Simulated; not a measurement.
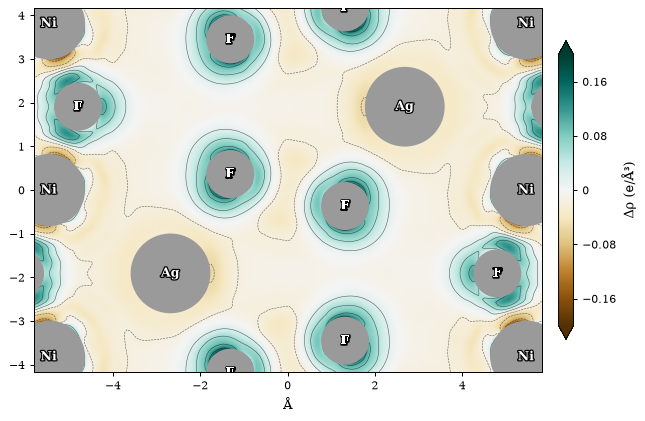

Figure 1: NiAgF3. Deformation density (self-consistent density less superposed neutral spherical atoms): a map on the (100) plane of the conventional cell, with grey discs over the atomic cores. Cores are masked to 0.8 Å (Ni), 0.9 Å (Ag) and 0.6 Å (F).

Space group Cmcm; the calculation finds a residual pressure of about −6 GPa at this fixed cell; spin-polarised. Net moment 4.0 μB in the 10-atom cell of the calculation; other magnetic orders weren't tried. Another magnetic order may lie lower. The cell comes from a database of computed structures, not from a measurement.

Method: DFT PBEsol, scalar-relativistic, plane waves, PAW.

Core electrons are frozen (PAW), so the fields are smoothed inside the atomic spheres.

```xyz
20
Lattice="3.0489 0.0000 0.0000 0.0000 10.9290 0.0000 0.0000 0.0000 7.6339" Properties=species:S:1:pos:R:3 pbc="T T T"
Ni    1.5244    5.4645    3.8170
Ni    0.0000    0.0000    3.8170
Ni    1.5244    5.4645    0.0000
Ni    0.0000    0.0000    0.0000
Ag    1.5244    8.2459    5.7254
Ag    0.0000    2.7814    5.7254
Ag    0.0000    8.1476    1.9085
Ag    1.5244    2.6831    1.9085
F     1.5244    9.6144    3.4507
F     0.0000    4.1500    3.4507
F     0.0000    6.7791    7.2676
F     1.5244    1.3146    7.2676
F     1.5244    9.6144    0.3663
F     0.0000    4.1500    0.3663
F     0.0000    6.7791    4.1832
F     1.5244    1.3146    4.1832
F     0.0000   10.2655    5.7254
F     1.5244    4.8010    5.7254
F     1.5244    6.1280    1.9085
F     0.0000    0.6635    1.9085
```

What does the deformation density say about the bonding?

Answer. F–Ni (2.02 Å): Δρ is −0.05 e/Å³ at the midpoint (close to a masked core, so read it with care). Ag–F (2.53 Å): Δρ is −0.012 e/Å³ at the midpoint, so little or no bond charge builds up halfway (this contact isn't in the plane drawn). Ni–Ni (3.05 Å): Δρ is −0.03 e/Å³ at the midpoint (this contact isn't in the plane drawn). Ag–Ag (3.05 Å): Δρ is −0.007 e/Å³ at the midpoint (this contact isn't in the plane drawn). Over the whole cell, outside the masked cores, the largest gain lies at the edge of the masked core of F, and the largest loss lies at the edge of the masked core of Ni. The rearranged charge, half the integral of |Δρ|, is about 0.20 e an atom. Bader charges: Ni +1.34, Ag +0.76 and F −0.70 e.

Does the calculation give a gap?

Answer. It is gapped, with a Kohn–Sham gap of 0.67 eV on the k-point mesh.

The SCF state may not be the lowest one: other magnetic or orbital orders weren't excluded.

The run behind this (10 atoms in its input) needed 2.9 min on 2 threads of Arm Neoverse N1, with a peak memory of 1 GiB. Command: `dft run input.yaml --threads 2 --pin off --max-ram 4096MiB --backend cpu --events-out ev --progress --plain --runs-dir out`. The host was shared, and the program was a development build.
